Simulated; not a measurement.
Molecular dynamics, with input and output: GdZnPO (part 1 of 6)

GdZnPO (disordered cell, 16 atoms in the cell), computed with DFT PBE, scalar-relativistic, plane waves, PAW, spin-polarised.

The structure derives from a Materials Project entry. It belongs to a series of runs on one base structure; here: quench, thermostat set-point from 3300 to 300 K. Figures and captions count atoms from 1; the log counts them from 0 in places.

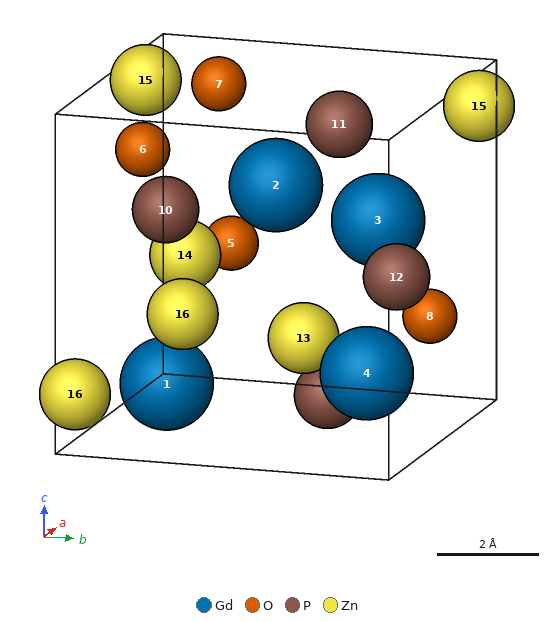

Figure 1. The input geometry (spheres-only view of the cell of the calculation, seen at an oblique angle; atoms are numbered from 1 in the order of the input). An atom can appear more than once, as a periodic image.

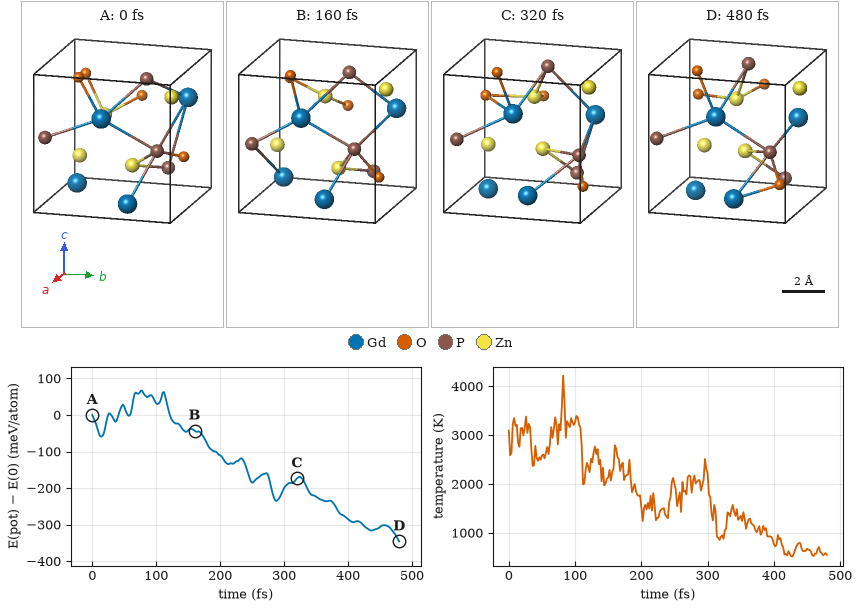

Figure 2. Frames of the molecular dynamics (ball-and-stick, simulation cell, seen slightly off an axis) above the curves, on which the letters mark them. The trajectory kept here has 241 frames over 480 fs. The temperature starts at 3094 K, ranges from 515 to 4221 K and averages 1205 K over the second half. The potential energy ends 345.8 meV/atom below its first value. With the common drift removed, the root-mean-square displacement is 0.92 Å, and O8 has moved furthest (1.73 Å).

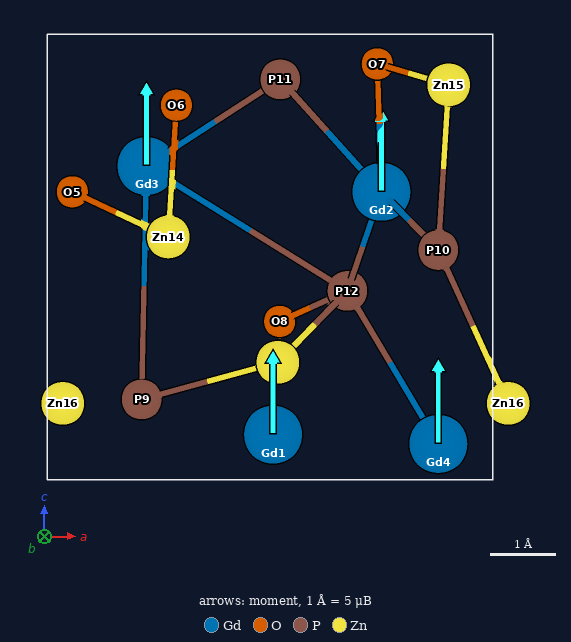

Figure 3. Magnetic moments of the sites as teal arrows (ball-and-stick view of the cell of the calculation, along the b axis; atoms are numbered from 1 in the order of the input); small moments hardly show. The run is collinear, so the axis drawn is arbitrary. Site moments: Gd4 (6.78 μB); Gd1 (6.74 μB); Gd3 (6.70 μB); Gd2 (6.67 μB). They are counted near the atoms and needn't add up to the moment of the cell.

The input that produced these results follows, with the program's output.

The input
```yaml
crystal:
  lattice:
    - [6.9371029041, 0.0, 0.0]
    - [0.0, 6.9371029041, 0.0]
    - [0.0, 0.0, 6.9371029041]
  atoms:
    - { symbol: Gd, position: [0.5066147738, 0.1703556076, 0.1010444901], spin: 7.45 }
    - { symbol: Gd, position: [0.7498207997, 0.4190898723, 0.6461937046], spin: 7.45 }
    - { symbol: Gd, position: [0.2223971704, 0.8962743172, 0.7041317232], spin: 7.45 }
    - { symbol: Gd, position: [0.877620976, 0.650378754, 0.0802685804], spin: 7.45 }
    - { symbol: O, position: [0.0559408836, 0.5097760942, 0.6462247761] }
    - { symbol: O, position: [0.2895761109, 0.1680588159, 0.8406615979] }
    - { symbol: O, position: [0.7405312376, 0.2508129009, 0.9333687235] }
    - { symbol: O, position: [0.5214060705, 0.9548372366, 0.3553107449] }
    - { symbol: P, position: [0.211479812, 0.7479023689, 0.1801698136] }
    - { symbol: P, position: [0.8775496954, 0.0469376271, 0.5154871003] }
    - { symbol: P, position: [0.5227533999, 0.6828685378, 0.8986213027] }
    - { symbol: P, position: [0.6734407764, 0.8056407717, 0.4238151222] }
    - { symbol: Zn, position: [0.5173661777, 0.5774585575, 0.263449846] }
    - { symbol: Zn, position: [0.2713581344, 0.3018296911, 0.5448482755] }
    - { symbol: Zn, position: [0.9007780229, 0.9797825403, 0.8863536297] }
    - { symbol: Zn, position: [0.0344576577, 0.0473954405, 0.1713014225] }
basis:
  ecutwfc: 420
kpoints:
  mp_grid: { grid: [1, 1, 1] }
hamiltonian:
  xc: pbe
scf:
  occupations: { method: gaussian, width: 0.1 }
  lower_state_search: "off"
  convergence: { dr2_threshold: 1.0e-06 }
output:
  forces: true
  stress: true
  eigenvalues: true
  populations: true
magnetization:
  spin_polarized: true
md:
  timestep: 2.0
  n_steps: 240
  ensemble: nvt_langevin
  friction: 0.04
  temperature: 3300
  initial_velocities: maxwell_boltzmann
  seed: 234712
  temperature_schedule: [{ n_steps: 240, end_temperature: 300 }]
```

Launch command:
```bash
dft run input.yaml --threads 8 --pin off --max-ram 14336MiB --backend cpu --events-out ev --progress --plain --runs-dir out
```

What the program printed
```
Warning: md: disabling space-group detection — thermal motion breaks the input geometry's symmetry, so no spatial operation reduces the k-mesh or symmetrises the density; time reversal is kept, so that k and −k are solved as one point where they differ and the mesh holds both, and exact exchange and, on two spinor components, a DFT+U term hold to it where the run has them: on two components no moment then forms, and a state that bears one, which a typed moment (crystal.atoms[].spin; refused beside efield: under a hybrid functional) reaches, can lie lower, under hf by electronvolts; crystal.symmetry.detect: false (a key that needs symmetry detection or time reversal refuses this as the deck is read) with time_reversal: false beside it drops time reversal too
Warning: scf.convergence.dr2_threshold = 1e-6 eV is looser than this run's default, which is 1e-7 eV or tighter. The error in the forces grows as the threshold's square root, so leave the key out unless less accurate forces are enough
Warning: output.stress: scf.convergence.dr2_threshold = 1e-6 eV is looser than the 1.6e-9 eV advised for a printed stress (1e-10 eV for each atom of the cell: 16). What an SCF threshold leaves in a stress goes as its square root, and in the free energy as the threshold itself, and one threshold admits the most on a small cell: of the crystals measured, under no hybrid functional and no lock of the moments, on runs that ended without the residual-converged pass, on stresses that held no estimate of that error, the worst erred by over 100 MPa in a component at 1e-7 eV an atom and by under 5 at 1e-10. Set scf.convergence.dr2_threshold to 1.6e-9 eV or tighter. The threshold is an SCF's pass mark: one that does not reach it within its budget of iterations ends unconverged, or closes short of it on a stop that the run arms, and scf.convergence.dr2_threshold's page says what that costs each kind of run
Gd: projections on atomic orbitals take those of the free atom [Kr 4d10] 4f7 5s2 5p6 5d1 6s2, of charge +0.00 (hamiltonian.pseudopotentials.projection_atoms); the dataset's partial waves leave at most 2.5e-4 of an orbital's norm unspanned inside its sphere
Engine: dft, aarch64-unknown-linux-gnu
Pseudopotentials: kind: paw
Pseudopotential: Gd, paw, valence charge 18, recommended cutoff 420 eV (normal), Gd.paw
Pseudopotential: O, paw, valence charge 6, recommended cutoff 420 eV (normal), O.paw
Pseudopotential: P, paw, valence charge 5, recommended cutoff 420 eV (normal), P.paw
Pseudopotential: Zn, paw, valence charge 12, recommended cutoff 420 eV (normal), Zn.paw
Functional definition: PBE
  parameter kappa = 0.804
  parameter beta = 0.06672455060314922
  exchange = pbe_x(kappa = kappa, mu = beta*pi^2/3)
  correlation = pbe_c(beta = beta)
Crystal: 16 atoms, lattice volume = 333.837 Å³
Basis set: ecut = 420 eV, 6619 PW (Γ), exchange–correlation on 96×96×96 points (8 copies of the dense FFT grid, shifted against one another)
Bands: 117, of which v1, the nominal top of the filled ones, is band 82 counted from 1 (81 counted from 0)
Symmetry: 1 space group operations
k-points: 1
Non-local potential: Gd, projectors of the file, l = 0: 3, l = 1: 2, l = 2: 2, l = 3: 3
Non-local potential: O, projectors of the file, l = 0: 2, l = 1: 2, l = 2: 1
Non-local potential: P, projectors of the file, l = 0: 2, l = 1: 2, l = 2: 2
Non-local potential: Zn, projectors of the file, l = 0: 2, l = 1: 2, l = 2: 3, l = 3: 1
PAW form: soft (Blöchl's): semilocal exchange-correlation on the pseudo side does not see the compensation charge
PAW one-centre angular grid: Gd, 590 points (default); XC on 64 Gauss nodes
PAW one-centre angular grid: O, 110 points (default); XC on 64 Gauss nodes
PAW one-centre angular grid: P, 110 points (default); XC on 64 Gauss nodes
PAW one-centre angular grid: Zn, 590 points (default); XC on 64 Gauss nodes
Initial density: superposition of atomic densities (chi_scale 0.1, normalization cell, long waves kept (reshape's long-wave potential 0.22 eV rms))
Starting moments: Σ|m| = 29.8 μB on 4 of 16 sites
Initial wavefunctions: pseudopotential atomic-orbital guess
Functional: x = pbe(κ = 0.804, μ = 0.2195149727645171), c = pbe(β = 0.06672455060314922)
SCF iter   1: F=—  HF=-55941.542331 eV  |F-HF|=—  |Δ(HF+E_count)|=         —  Δρ=4.16e-1 (↑1.92e-1 ↓4.16e-1)  dr2=1.50e3  dr2_m=8.05e1  M=11.259 μB ∫|m|=12.201 μB  β_m=0.02  ethr=3.10e-3  ⟨swp⟩=7.0  Hψ=1051  notcnv=0
Mixer restart at iter 1: flushing history
preconditioner: auto → Kerker (q_TF=auto, 2.423 Å⁻¹)  [metal: Δε(μ)=0.070 eV  Ē_g=9.848 eV  σ=0.100 eV  W_gap=0.36  n_scr=80 (ndim 8)  ℏωp=25.4 eV  f_vac=0.010  D(μ)=28.73/eV (n_scr^D=340)]
spin=Collinear: Kerker preconditioning applied to the charge; magnetization (m = ρ↑ − ρ↓) channel mixes plain (no charge-response kernel on spin).
SCF iter   2: F=—  HF=-55916.040986 eV  |F-HF|=—  |Δ(HF+E_count)|=    2.55e1  Δρ=2.83e-1 (↑1.64e-1 ↓2.83e-1)  dr2=7.59e2  dr2_m=6.01e1  M=20.121 μB ∫|m|=21.134 μB  β_m=0.01  ethr=3.10e-3  ⟨swp⟩=3.5  Hψ=505  notcnv=0  defer=30
Mixer restart at iter 2: flushing history
SCF iter   3: F=—  HF=-55911.001815 eV  |F-HF|=—  |Δ(HF+E_count)|=    5.04e0  Δρ=2.72e-1 (↑1.59e-1 ↓2.72e-1)  dr2=6.68e2  dr2_m=6.30e1  M=21.512 μB ∫|m|=22.304 μB  β_m=0.03  ethr=3.10e-3  ⟨swp⟩=2.0  Hψ=295  notcnv=0  defer=30
Mixer restart at iter 3: flushing history
SCF iter   4: F=—  HF=-55903.352764 eV  |F-HF|=—  |Δ(HF+E_count)|=    7.65e0  Δρ=1.46e-1 (↑1.46e-1 ↓1.25e-1)  dr2=1.51e2  dr2_m=3.51e1  M=24.808 μB ∫|m|=25.466 μB  β_m=0.02  ethr=3.10e-3  ⟨swp⟩=2.5  Hψ=453  notcnv=0  defer=30
Mixer restart at iter 4: flushing history
SCF iter   5: F=—  HF=-55901.992716 eV  |F-HF|=—  |Δ(HF+E_count)|=    1.36e0  Δρ=1.41e-1 (↑1.41e-1 ↓1.24e-1)  dr2=9.37e1  dr2_m=4.31e1  M=26.368 μB ∫|m|=27.264 μB  β_m=0.10  ethr=3.10e-3  ⟨swp⟩=1.5  Hψ=255  notcnv=0  defer=30
Mixer restart at iter 5: flushing history
SCF iter   6: F=—  HF=-55901.026022 eV  |F-HF|=—  |Δ(HF+E_count)|=   9.67e-1  Δρ=1.28e-1 (↑1.28e-1 ↓1.28e-1)  dr2=6.40e1  dr2_m=4.42e1  M=27.564 μB ∫|m|=28.365 μB  β_m=0.13  ethr=3.10e-3  ⟨swp⟩=2.0  Hψ=257  notcnv=0  defer=30
Mixer restart at iter 6: flushing history
SCF iter   7: F=—  HF=-55899.993016 eV  |F-HF|=—  |Δ(HF+E_count)|=    1.03e0  Δρ=1.22e-1 (↑1.12e-1 ↓1.22e-1)  dr2=4.82e1  dr2_m=3.77e1  M=27.978 μB ∫|m|=28.688 μB  β_m=0.13  ethr=3.10e-3  ⟨swp⟩=1.5  Hψ=221  notcnv=0  defer=30
Mixer restart at iter 7: flushing history
SCF iter   8: F=—  HF=-55899.025338 eV  |F-HF|=—  |Δ(HF+E_count)|=   9.68e-1  Δρ=1.11e-1 (↑9.95e-2 ↓1.11e-1)  dr2=4.10e1  dr2_m=3.04e1  M=28.007 μB ∫|m|=28.698 μB  β_m=0.15  ethr=3.10e-3  ⟨swp⟩=1.5  Hψ=246  notcnv=0  defer=30
Mixer restart at iter 8: flushing history
SCF iter   9: F=—  HF=-55897.971361 eV  |F-HF|=—  |Δ(HF+E_count)|=    1.05e0  Δρ=9.81e-2 (↑8.61e-2 ↓9.81e-2)  dr2=3.48e1  dr2_m=2.33e1  M=28.002 μB ∫|m|=28.666 μB  β_m=1.00  ethr=3.10e-3  ⟨swp⟩=2.0  Hψ=231  notcnv=0  defer=30
SCF iter  10: F=—  HF=-55889.140791 eV  |F-HF|=—  |Δ(HF+E_count)|=    8.83e0  Δρ=3.71e-2 (↑1.92e-2 ↓3.71e-2)  dr2=1.69e1  dr2_m=7.53e-1  M=26.862 μB ∫|m|=27.204 μB  β_m=0.30  ethr=3.10e-3  ⟨swp⟩=3.5  Hψ=489  notcnv=0  defer=30
SCF iter  11: F=—  HF=-55896.579995 eV  |F-HF|=—  |Δ(HF+E_count)|=    7.44e0  Δρ=3.13e-2 (↑1.28e-2 ↓3.13e-2)  dr2=4.81e0  dr2_m=1.10e0  M=28.000 μB ∫|m|=28.534 μB  β_m=1.00  ethr=3.10e-3  ⟨swp⟩=3.5  Hψ=474  notcnv=0  defer=30
SCF iter  12: F=—  HF=-55898.210014 eV  |F-HF|=—  |Δ(HF+E_count)|=    1.63e0  Δρ=1.70e-2 (↑9.85e-3 ↓1.70e-2)  dr2=2.44e0  dr2_m=1.61e-1  M=28.000 μB ∫|m|=28.570 μB  β_m=1.00  ethr=2.93e-3  ⟨swp⟩=3.0  Hψ=334  notcnv=0  defer=30
SCF iter  13: F=—  HF=-55900.137677 eV  |F-HF|=—  |Δ(HF+E_count)|=    1.93e0  Δρ=7.76e-3 (↑7.25e-3 ↓7.76e-3)  dr2=1.23e0  dr2_m=5.72e-3  M=28.000 μB ∫|m|=28.481 μB  β_m=0.30  ethr=1.49e-3  ⟨swp⟩=2.5  Hψ=354  notcnv=0  defer=30
Mixer restart at iter 13: flushing history
spin-set hold released at iteration 13 (site moments contracting): the magnetisation degrees of freedom join the quasi-Newton model from the next iteration; the mixer history was flushed
SCF iter  14: F=—  HF=-55901.349172 eV  |F-HF|=—  |Δ(HF+E_count)|=    1.21e0  Δρ=5.68e-3 (↑4.85e-3 ↓5.68e-3)  dr2=6.93e-1  dr2_m=3.81e-3  M=28.000 μB ∫|m|=28.493 μB  β_m=0.65  ethr=7.49e-4  ⟨swp⟩=2.5  Hψ=399  notcnv=0  defer=30
SCF iter  15: F=—  HF=-55906.126952 eV  |F-HF|=—  |Δ(HF+E_count)|=    4.78e0  Δρ=2.72e-1 (↑1.78e-2 ↓2.72e-1)  dr2=3.30e2  dr2_m=5.46e1  M=22.300 μB ∫|m|=23.173 μB  β_m=0.36  ethr=4.23e-4  ⟨swp⟩=3.5  Hψ=502  notcnv=0  defer=30  recentre
SCF iter  16: F=—  HF=-55902.644038 eV  |F-HF|=—  |Δ(HF+E_count)|=    3.48e0  Δρ=8.36e-3 (↑3.19e-3 ↓8.36e-3)  dr2=5.49e-1  dr2_m=3.09e-2  M=28.000 μB ∫|m|=28.533 μB  β_m=0.34  ethr=4.23e-4  ⟨swp⟩=5.0  Hψ=560  notcnv=0  defer=30
SCF iter  17: F=—  HF=-55902.594902 eV  |F-HF|=—  |Δ(HF+E_count)|=   4.91e-2  Δρ=7.50e-3 (↑1.76e-3 ↓7.50e-3)  dr2=3.47e-1  dr2_m=3.64e-2  M=28.000 μB ∫|m|=28.509 μB  β_m=0.45  ethr=3.35e-4  ⟨swp⟩=2.0  Hψ=312  notcnv=0  defer=30
SCF iter  18: F=—  HF=-55902.567713 eV  |F-HF|=—  |Δ(HF+E_count)|=   2.72e-2  Δρ=6.57e-3 (↑1.22e-3 ↓6.57e-3)  dr2=2.23e-1  dr2_m=3.29e-2  M=28.000 μB ∫|m|=28.504 μB  β_m=0.72  ethr=2.12e-4  ⟨swp⟩=2.0  Hψ=245  notcnv=0  defer=30
SCF iter  19: F=—  HF=-55902.563755 eV  |F-HF|=—  |Δ(HF+E_count)|=   3.96e-3  Δρ=5.63e-3 (↑1.13e-3 ↓5.63e-3)  dr2=1.72e-1  dr2_m=2.02e-2  M=28.000 μB ∫|m|=28.485 μB  β_m=0.58  ethr=1.36e-4  ⟨swp⟩=2.0  Hψ=296  notcnv=0  defer=30
SCF iter  20: F=—  HF=-55902.543343 eV  |F-HF|=—  |Δ(HF+E_count)|=   2.04e-2  Δρ=4.10e-3 (↑5.10e-4 ↓4.10e-3)  dr2=7.53e-2  dr2_m=1.34e-2  M=28.000 μB ∫|m|=28.487 μB  β_m=0.58  ethr=1.05e-4  ⟨swp⟩=2.0  Hψ=261  notcnv=0  defer=30
SCF iter  21: F=—  HF=-55902.540211 eV  |F-HF|=—  |Δ(HF+E_count)|=   3.13e-3  Δρ=3.53e-3 (↑3.26e-4 ↓3.53e-3)  dr2=5.51e-2  dr2_m=9.79e-3  M=28.000 μB ∫|m|=28.488 μB  β_m=0.54  ethr=4.59e-5  ⟨swp⟩=1.5  Hψ=258  notcnv=0  defer=30
SCF iter  22: F=—  HF=-55902.538204 eV  |F-HF|=—  |Δ(HF+E_count)|=   2.01e-3  Δρ=3.06e-3 (↑2.25e-4 ↓3.06e-3)  dr2=4.11e-2  dr2_m=7.33e-3  M=28.000 μB ∫|m|=28.489 μB  β_m=0.26  ethr=3.36e-5  ⟨swp⟩=1.5  Hψ=208  notcnv=0  defer=30
SCF iter  23: F=—  HF=-55902.532013 eV  |F-HF|=—  |Δ(HF+E_count)|=   6.19e-3  Δρ=9.79e-4 (↑4.31e-4 ↓9.79e-4)  dr2=2.80e-3  dr2_m=1.39e-3  M=28.000 μB ∫|m|=28.483 μB  β_m=0.55  ethr=2.51e-5  ⟨swp⟩=2.0  Hψ=349  notcnv=0  defer=30
SCF iter  24: F=—  HF=-55902.531555 eV  |F-HF|=—  |Δ(HF+E_count)|=   4.58e-4  Δρ=3.96e-4 (↑1.99e-4 ↓3.96e-4)  dr2=1.63e-3  dr2_m=1.01e-4  M=28.000 μB ∫|m|=28.488 μB  β_m=0.66  ethr=1.71e-6  ⟨swp⟩=2.5  Hψ=406  notcnv=0  defer=30
SCF iter  25: F=—  HF=-55902.531633 eV  |F-HF|=—  |Δ(HF+E_count)|=   7.73e-5  Δρ=2.25e-4 (↑1.48e-4 ↓2.25e-4)  dr2=6.07e-4  dr2_m=2.96e-5  M=28.000 μB ∫|m|=28.486 μB  β_m=0.69  ethr=9.95e-7  ⟨swp⟩=2.0  Hψ=364  notcnv=0  defer=30
SCF iter  26: F=—  HF=-55902.531801 eV  |F-HF|=—  |Δ(HF+E_count)|=   1.68e-4  Δρ=2.83e-4 (↑1.27e-4 ↓2.83e-4)  dr2=5.70e-4  dr2_m=2.86e-5  M=28.000 μB ∫|m|=28.483 μB  β_m=0.54  ethr=3.70e-7  ⟨swp⟩=2.0  Hψ=389  notcnv=0  defer=30
SCF iter  27: F=—  HF=-55902.531735 eV  |F-HF|=—  |Δ(HF+E_count)|=   6.56e-5  Δρ=4.92e-5 (↑4.12e-5 ↓4.92e-5)  dr2=4.70e-5  dr2_m=1.33e-6  M=28.000 μB ∫|m|=28.485 μB  β_m=0.59  ethr=3.47e-7  ⟨swp⟩=2.0  Hψ=337  notcnv=0  defer=30
SCF iter  28: F=—  HF=-55902.531740 eV  |F-HF|=—  |Δ(HF+E_count)|=   5.39e-6  Δρ=2.45e-5 (↑2.35e-5 ↓2.45e-5)  dr2=1.32e-5  dr2_m=7.05e-7  M=28.000 μB ∫|m|=28.486 μB  β_m=0.80  ethr=2.87e-8  ⟨swp⟩=2.5  Hψ=312  notcnv=0  defer=30
SCF iter  29: F=—  HF=-55902.531750 eV  |F-HF|=—  |Δ(HF+E_count)|=   9.96e-6  Δρ=4.91e-5 (↑2.42e-5 ↓4.91e-5)  dr2=2.01e-5  dr2_m=7.87e-7  M=28.000 μB ∫|m|=28.486 μB  β_m=0.69  ethr=8.03e-9  ⟨swp⟩=2.0  Hψ=368  notcnv=0  defer=30
SCF iter  30: F=—  HF=-55902.531749 eV  |F-HF|=—  |Δ(HF+E_count)|=   1.75e-6  Δρ=1.38e-5 (↑1.32e-5 ↓1.38e-5)  dr2=3.28e-6  dr2_m=2.02e-8  M=28.000 μB ∫|m|=28.486 μB  β_m=0.59  ethr=8.03e-9  ⟨swp⟩=2.5  Hψ=361  notcnv=0  defer=30
SCF iter  31: F=-55902.531748 eV  HF=-55902.531749 eV  |F-HF|=4.05e-7  |Δ(HF+E_count)|=   4.49e-8  Δρ=7.79e-6 (↑6.18e-6 ↓7.79e-6)  dr2=8.89e-7  dr2_m=3.14e-8  M=28.000 μB ∫|m|=28.486 μB  ethr=6.10e-10  ⟨swp⟩=15.0  Hψ=1391  notcnv=0
SCF 1 converged in 31 iterations: F = -55902.531748 eV  dr2 = 8.89e-7
  greatest PAW one-centre occupation: 0.999 electrons in one spin orbital (limit 2), on the Gd atom at site 3 (counted from 0), in its partial waves of l = 0
```

Run time: the PBE dynamics run behind this (16 atoms in its input) took 7.1 min of wall time on 8 threads of Arm Neoverse V1, with a peak memory of 0.72 GiB. The host was shared with other jobs. The program was a development build.
